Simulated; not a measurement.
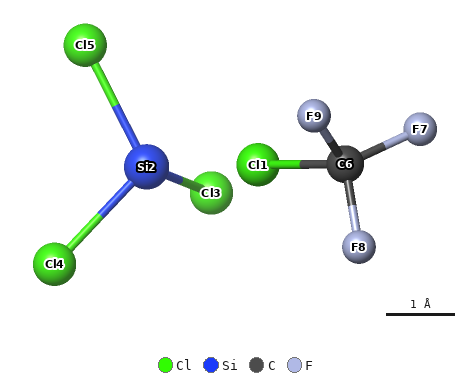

**Figure 1.** The structure as given in the input (ball-and-stick view, seen at a tilt; atoms are numbered from 1 in the order of the input). Bond lengths as drawn: Cl–Si 2.03 Å, C–Cl 1.93 Å and C–F 1.31 Å.

# Run report: CCl4F3Si, single-point calculation

CCl4F3Si, multiplicity 2, computed with UKS PBE0-D4/def2-TZVPP.

The geometry is a transition state. The reaction was set up to form Cl1–C6 and to break Cl1–Si2 (atoms counted from 1 in the order of the input); sticks are drawn by distance alone. The geometry comes from this level: PBE0-D4/def2-TZVP.

**Input file**
```yaml
crystal:
  periodic: [false, false, false]
  atoms:
    - {symbol: Cl, position_ang: [0.057010, 0.004179, 0.320974]}
    - {symbol: Si, position_ang: [-0.337358, 0.045618, -2.132063]}
    - {symbol: Cl, position_ang: [-0.129036, -1.841258, -2.861774]}
    - {symbol: Cl, position_ang: [-2.221878, 0.724599, -2.484596]}
    - {symbol: Cl, position_ang: [1.022915, 1.282887, -3.001812]}
    - {symbol: C, position_ang: [0.353131, -0.045622, 2.224665]}
    - {symbol: F, position_ang: [1.294298, -0.924865, 2.485763]}
    - {symbol: F, position_ang: [-0.765761, -0.393176, 2.819915]}
    - {symbol: F, position_ang: [0.726680, 1.147738, 2.628830]}
basis:
  gaussian: {orbitals: def2-TZVPP}
magnetization: {spin_polarized: true, initial_magnetization: 1}
hamiltonian: {xc: pbe0, dispersion: d4}
output: {orbitals: {seedname: orbitals}}
```

Run on 4 CPU threads and a GPU, shared host.

Run as:
```bash
dft run in.yaml --threads 4 --pin off --events-out ev --progress --plain --max-ram 66560MiB --backend cuda --devices 0, --max-vram 37GiB
```

**The program's output**
```
Functional definition: PBE0
  name "PBE0"
  cite "Adamo & Barone, J. Chem. Phys. 110, 6158 (1999) doi:10.1063/1.478522"
  cite "Perdew, Burke & Ernzerhof, Phys. Rev. Lett. 77, 3865 (1996) doi:10.1103/PhysRevLett.77.3865"
  parent pbe
  parameter a = 0.25
  parameter kappa = 0.804
  parameter beta = 0.06672455060314922
  exchange = (1 - a)*pbe_x(kappa = kappa, mu = beta*pi^2/3) + a*exact_x
  correlation = pbe_c(beta = beta)
2239 factors; their error is unknown
mean field evaluation 1: about -67133.2851 eV, gradient 2.9e1 eV
mean field evaluation 2: about -67131.4023 eV, gradient 4.0e1 eV
mean field evaluation 4: about -67135.7521 eV, gradient 1.4e0 eV
mean field evaluation 8: about -67135.7625 eV, gradient 9.7e-2 eV
mean field evaluation 16: about -67135.9416 eV, gradient 5.4e-4 eV
mean field -67135.94158129 eV, -2467.2003467368 hartree, gradient 1.7e-5 eV, S^2 0.760498; 0 other end points of the search recorded, 0 dependent functions left out
reference -67135.94161299 eV, -2467.2003479017 hartree; 58, 57 occupied and 276, 277 virtual orbitals, 2239 factors
Total energy: -67136.25823569 eV, -2467.2119835713 hartree
```

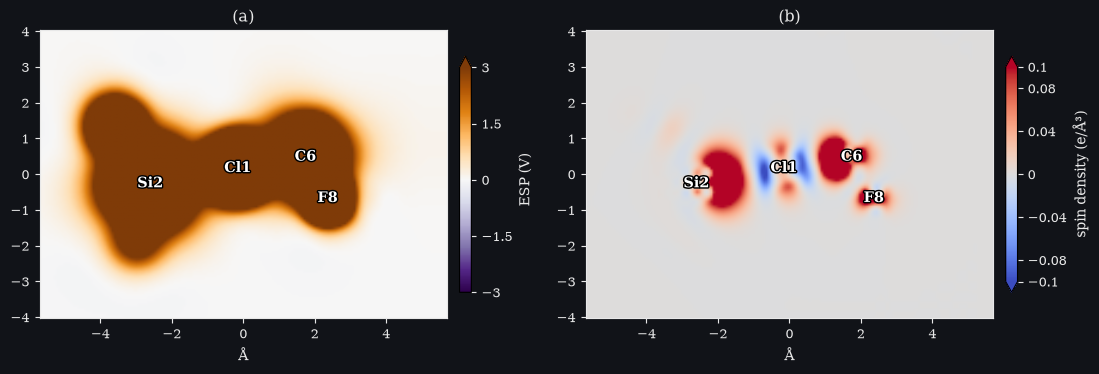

**Figure 2.** (a) electrostatic potential; (b) spin density (α minus β) on the plane of atoms Cl1, C6 and F8. Atoms in the plane: Cl, Si, C and F. The unpaired spin (1 electron) lies mostly on Si2 (about 0.4), C6 (about 0.2), Cl1 (about 0.1), Cl3 (about 0.1) and Cl4 (about 0.1), in electrons by Hirshfeld's partition. The potential has no marked negative region in this plane.

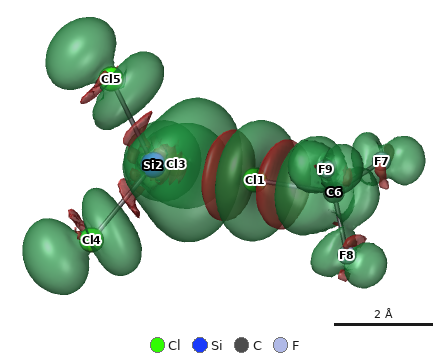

**Figure 3.** Isosurfaces of the spin density (α minus β) at +0.005 (green) and −0.005 e/Å³ (red), seen at a tilt. The unpaired spin (1 electron) lies mostly on Si2 (about 0.4), C6 (about 0.2), Cl1 (about 0.1), Cl3 (about 0.1) and Cl4 (about 0.1), in electrons by Hirshfeld's partition.

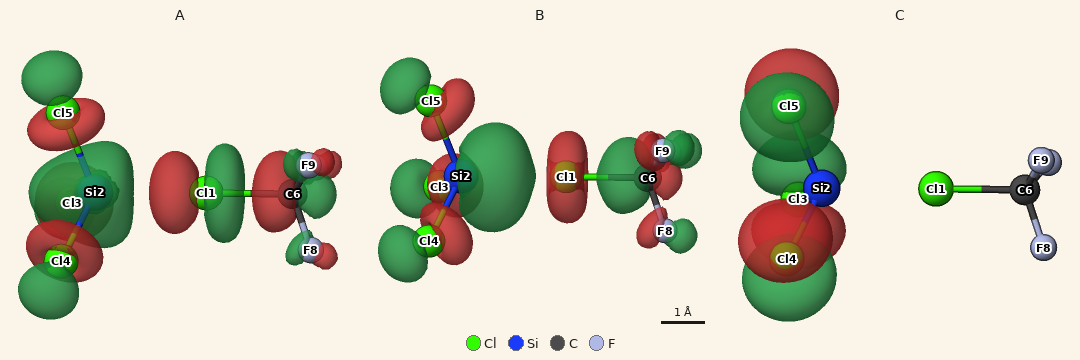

**Figure 4.** Three frontier orbitals at ±0.1 Å⁻³ᐟ² (green and red are the two phases). C is the HOMO−1 (α) (−9.55 eV). B is the HOMO (α) (−6.47 eV). Its weight (Hirshfeld) is mainly on Si2 (30 %), Cl1 (15 %), C6 (15 %), Cl3 (10 %) and Cl4 (10 %). A is the LUMO (α) (−0.66 eV). By Hirshfeld shares it lies mainly on Cl1 (25 %), Si2 (20 %), C6 (15 %), Cl3 (10 %) and Cl4 (10 %). The HOMO–LUMO gap is 5.81 eV between the orbital energies.

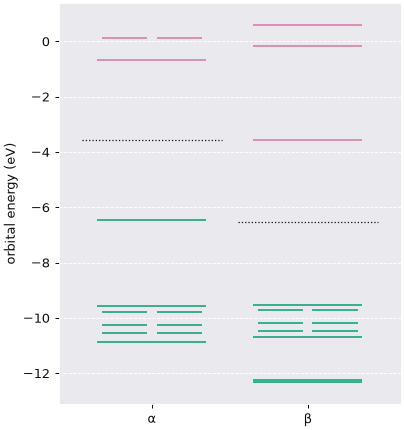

**Figure 5.** Orbital energies near the frontier for α and β spins; the dotted line parts filled from empty levels, and levels within 0.02 eV of each other stand side by side. α: highest filled −6.47 eV, lowest empty −0.66 eV, 5.81 eV apart; β: highest filled −9.52 eV, lowest empty −3.55 eV, 5.97 eV apart.

**Key numbers**

```csv
quantity,value
outcome,converged
total energy,−67136.2582 eV
mean-field energy,−67135.9416 eV
dispersion energy,−0.3166 eV
⟨S²⟩,0.760
SCF solution under orbital rotations,stable
HOMO (either spin),−6.47 eV
LUMO (either spin),−3.55 eV
wall time,13 s (CPU time 13 s)
peak memory,0.94 GiB
```

Hardware: one NVIDIA H100 GPU, with 4 threads of AMD EPYC 7R13. The machine and GPU were shared with other jobs. The program was a development build.
